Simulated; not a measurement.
# Where the states of 1T-TaS₂ trilayer lie

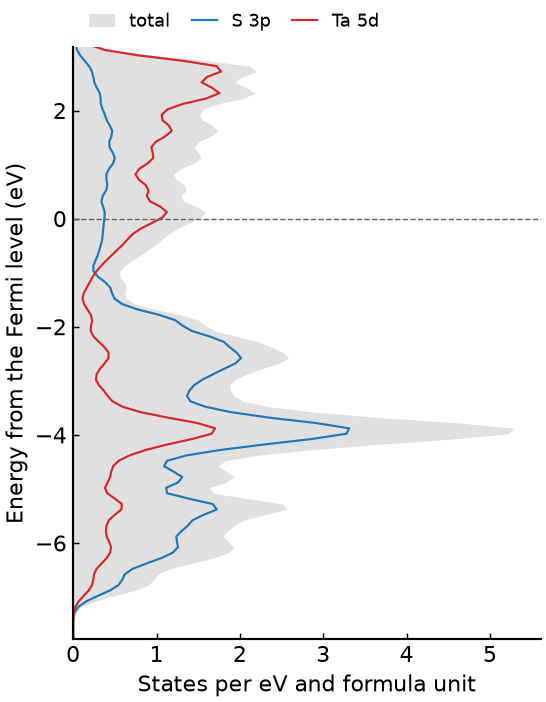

1T-TaS₂ trilayer, with a = 3.350 Å in the plane. Calculated with the PBEsol functional (a plane-wave cutoff of 420 eV and 12 × 12 × 1 k-points). The curves are smoothed (Gaussian, σ = 0.11 eV). Zero is the Fermi level.

At the Fermi level lie 1.5 states per eV and formula unit, mainly Ta 5d (69 %) with S 3p (25 %). From the Fermi level filled states run without a break down to −7.2 eV; the lowest 1 eV of this range is mostly S 3p (61 %) with Ta 5d (25 %). The tallest filled peak in the plot stands near −3.9 eV and is mainly S 3p (63 %) with Ta 5d (32 %).

The run has no spin–orbit coupling, which matters for Ta. The real material distorts into a charge-density wave below some temperature, which this small cell can't hold.

Measured cost: 1.9 min on 4 threads of Arm Neoverse N1, shared host (SCF, states at listed k-points, fields at the nuclei and DOS, PBEsol, spin-polarised, TaS2, 9 atoms, k-mesh 12×12×1, cutoff 420 eV).
